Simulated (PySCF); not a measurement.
# C2H7MgN (SMILES C[N](C)[MgH]): PBE0/6-311G(d,p)

What is the vertical ionisation energy of C2H7MgN at PBE0/6-311G**? The job is set up through a Python script.

The calculation is run with PySCF 2.14.0.

## Step 1: The system as given

C2H7MgN has 11 atoms, charge 0, and is taken as a singlet. SMILES: `C[N](C)[MgH]`. The shape is that of a PBE0-D4/def2-TZVP optimisation.

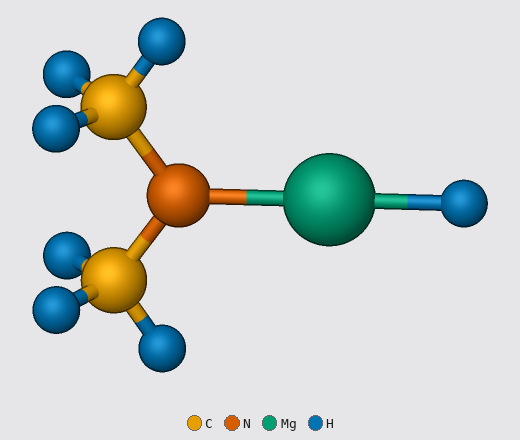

The structure, seen from a chosen angle (carbon amber, nitrogen orange, magnesium teal, hydrogen blue).

## Step 2: The energy at PBE0/6-311G(d,p)

Input file run.py:

```python
from pyscf import gto, dft

molecule = gto.Mole()
molecule.atom = '''
C       -0.353900       1.220200      -0.343500
N       -0.120200      -0.174100      -0.079000
C        1.028300      -0.340700       0.770600
Mg      -1.179900      -1.597300      -0.755900
H        0.502500       1.702400      -0.846400
H       -0.538800       1.798400       0.578700
H       -1.226300       1.367900      -0.990900
H        0.908100       0.164400       1.744900
H        1.223300      -1.398400       0.983400
H        1.948700       0.069300       0.319200
H       -2.126300      -2.869300      -1.360600
'''
molecule.basis = '6-311g**'
molecule.max_memory = 1860
molecule.verbose = 4
molecule.build()

calc0 = dft.RKS(molecule, xc='pbe0')
calc0.grids.level = 4
calc0.conv_tol = 1e-10
calc0.kernel()
if not calc0.converged:
    calc0 = calc0.newton().run(calc0.mo_coeff, calc0.mo_occ)

e_tot = calc0.e_tot
print('E = %.10f Eh' % e_tot)
```

Command:

```
OMP_NUM_THREADS=1 python run.py
```

The log of the run:

```text
PySCF version 2.14.0

[INPUT] num. atoms = 11
[INPUT] num. electrons = 38
[INPUT] charge = 0
[INPUT] spin (= nelec alpha-beta = 2S) = 0
[INPUT] symmetry False subgroup None
[INPUT] Mole.unit = angstrom
[INPUT] Symbol           X                Y                Z      unit          X                Y                Z       unit  Magmom
[INPUT]  1 C     -0.353900000000   1.220200000000  -0.343500000000 AA   -0.668774075484   2.305843817194  -0.649120923788 Bohr   0.0
[INPUT]  2 N     -0.120200000000  -0.174100000000  -0.079000000000 AA   -0.227145080173  -0.329001318287  -0.149288363841 Bohr   0.0
[INPUT]  3 C      1.028300000000  -0.340700000000   0.770600000000 AA    1.943205373890  -0.643829690639   1.456222951590 Bohr   0.0
[INPUT]  4 Mg    -1.179900000000  -1.597300000000  -0.755900000000 AA   -2.229687854374  -3.018459538768  -1.428443977559 Bohr   0.0
[INPUT]  5 H      0.502500000000   1.702400000000  -0.846400000000 AA    0.949587377594   3.217069754460  -1.599464191832 Bohr   0.0
[INPUT]  6 H     -0.538800000000   1.798400000000   0.578700000000 AA   -1.018184435916   3.398483462418   1.093584508286 Bohr   0.0
[INPUT]  7 H     -1.226300000000   1.367900000000  -0.990900000000 AA   -2.317371146554   2.584956365793  -1.872529616832 Bohr   0.0
[INPUT]  8 H      0.908100000000   0.164400000000   1.744900000000 AA    1.716060293718   0.310670974878   3.297383114754 Bohr   0.0
[INPUT]  9 H      1.223300000000  -1.398400000000   0.983400000000 AA    2.311701968180  -2.642593012592   1.858356670897 Bohr   0.0
[INPUT] 10 H      1.948700000000   0.069300000000   0.319200000000 AA    3.682509298940   0.130958020432   0.603200578961 Bohr   0.0
[INPUT] 11 H     -2.126300000000  -2.869300000000  -1.360600000000 AA   -4.018124658663  -5.422191169215  -2.571161365083 Bohr   0.0

nuclear repulsion = 143.766195795986
number of shells = 64
number of NR pGTOs = 194
number of NR cGTOs = 122
basis = 6-311g**
ecp = {}

******** <class 'pyscf.dft.rks.RKS'> ********
method = RKS
initial guess = minao
damping factor = 0
level_shift factor = 0
DIIS = <class 'pyscf.scf.diis.CDIIS'>
diis_start_cycle = 1
diis_space = 8
diis_damp = 0
SCF conv_tol = 1e-10
SCF conv_tol_grad = None
SCF max_cycles = 50
direct_scf = True
direct_scf_tol = 1e-13
XC library pyscf.dft.libxc version 7.0.0
    S. Lehtola, C. Steigemann, M. J.T. Oliveira, and M. A.L. Marques.,  SoftwareX 7, 1–5 (2018)
XC functionals = pbe0
radial grids:
    Treutler-Ahlrichs [JCP 102, 346 (1995); DOI:10.1063/1.469408] (M4) radial grids

becke partition: Becke, JCP 88, 2547 (1988); DOI:10.1063/1.454033
pruning grids: <function nwchem_prune>
grids dens level: 4
symmetrized grids: False
atomic radii adjust function: <function treutler_atomic_radii_adjust>
small_rho_cutoff = 0
Set gradient conv threshold to 1e-05
Initial guess from minao.
tot grids = 223008
init E= -335.077033657182
  HOMO = -0.2562436903887  LUMO = -0.071379338570346  gap/eV = 5.03042
cycle= 1 E= -334.928839491229  delta_E= 0.148  |g|= 0.485  |ddm|= 2.44
  HOMO = -0.0868225216588954  LUMO = -0.00797948874125599  gap/eV = 2.14543
cycle= 2 E= -334.777663659406  delta_E= 0.151  |g|= 0.923  |ddm|= 1.13
  HOMO = -0.201015061316461  LUMO = -0.014748939921336  gap/eV = 5.06856
cycle= 3 E= -334.990632299208  delta_E= -0.213  |g|= 0.0768  |ddm|= 0.765
  HOMO = -0.19611214845731  LUMO = -0.0159210897645694  gap/eV = 4.90325
cycle= 4 E= -334.991752849559  delta_E= -0.00112  |g|= 0.0355  |ddm|= 0.0638
  HOMO = -0.196068923054391  LUMO = -0.0154893904187429  gap/eV = 4.91382
cycle= 5 E= -334.992027522022  delta_E= -0.000275  |g|= 0.00684  |ddm|= 0.0262
  HOMO = -0.196457682026718  LUMO = -0.0150111691550707  gap/eV = 4.93741
cycle= 6 E= -334.992039260054  delta_E= -1.17e-05  |g|= 0.000715  |ddm|= 0.00565
  HOMO = -0.196453455378332  LUMO = -0.0149779434750567  gap/eV = 4.93820
cycle= 7 E= -334.992039380874  delta_E= -1.21e-07  |g|= 0.000191  |ddm|= 0.000838
  HOMO = -0.196447509030165  LUMO = -0.0149727859637556  gap/eV = 4.93818
cycle= 8 E= -334.992039388454  delta_E= -7.58e-09  |g|= 4.39e-05  |ddm|= 0.000198
  HOMO = -0.196442114001393  LUMO = -0.0149710226785539  gap/eV = 4.93808
cycle= 9 E= -334.992039389017  delta_E= -5.64e-10  |g|= 9.23e-06  |ddm|= 6.22e-05
  HOMO = -0.196440086671856  LUMO = -0.0149706432144319  gap/eV = 4.93804
cycle= 10 E= -334.992039389048  delta_E= -3.04e-11  |g|= 9.35e-07  |ddm|= 1.34e-05
  HOMO = -0.196440142433339  LUMO = -0.0149706250628743  gap/eV = 4.93804
Extra cycle  E= -334.992039389047  delta_E= 2.27e-13  |g|= 5.73e-07  |ddm|= 1.76e-06
converged SCF energy = -334.992039389047
E = -334.9920393890 Eh
```

Run time: 21 s. Hardware: 1 thread of Arm Neoverse V2, shared host; peak memory 0.68 GiB.

## Step 3: The doublet cation

Input file input.py:

```python
from pyscf import gto, dft

mol = gto.M(
    atom='''
C     -0.353900     1.220200    -0.343500
N     -0.120200    -0.174100    -0.079000
C      1.028300    -0.340700     0.770600
Mg    -1.179900    -1.597300    -0.755900
H      0.502500     1.702400    -0.846400
H     -0.538800     1.798400     0.578700
H     -1.226300     1.367900    -0.990900
H      0.908100     0.164400     1.744900
H      1.223300    -1.398400     0.983400
H      1.948700     0.069300     0.319200
H     -2.126300    -2.869300    -1.360600
''',
    basis='6-311g**',
    charge=1,
    max_memory=1860,
    spin=1,
    verbose=3,
)

ks = dft.UKS(mol, xc='pbe0')
ks.conv_tol = 1e-10
ks.grids.level = 4
ks.kernel()
if not ks.converged:
    ks = ks.newton().run(ks.mo_coeff, ks.mo_occ)

energy = ks.e_tot
print(f'total energy: {energy:.8f} hartree')
```

Command:

```
OMP_NUM_THREADS=1 python input.py
```

The log of the run:

```text
WARN: HOMO -0.256243690388708 >= LUMO -0.2562436903887

converged SCF energy = -334.72197329969  <S^2> = 0.75474734  2S+1 = 2.0047417
total energy: -334.72197330 hartree
```

Run time: 42 s. Hardware: 1 thread of Arm Neoverse V2, shared host; peak memory 0.7 GiB.

## Step 4: Results

At PBE0/6-311G**:

```
                                          quantity          value
                     singlet C2H7MgN: total energy  -334.99204 Eh
                    singlet C2H7MgN: dipole moment         0.32 D
                      singlet C2H7MgN: HOMO energy       -5.35 eV
                      singlet C2H7MgN: LUMO energy       -0.41 eV
                    singlet C2H7MgN: HOMO–LUMO gap        4.94 eV
                      doublet cation: total energy  -334.72197 Eh
doublet cation: HOMO energy (highest over α and β)      -12.10 eV
 doublet cation: LUMO energy (lowest over α and β)       -9.38 eV
                              doublet cation: ⟨S²⟩          0.755
vertical ionisation energy (to the doublet cation)       7.349 eV
```

What this shows: The vertical ionisation energy comes to 7.35 eV (169 kcal/mol). −ε(HOMO) before ionisation, 5.35 eV, is 2.00 eV below this ionisation energy. Mulliken charges (doublet cation) run from -0.44 on N2 to +0.79 on Mg4; they depend strongly on the basis.
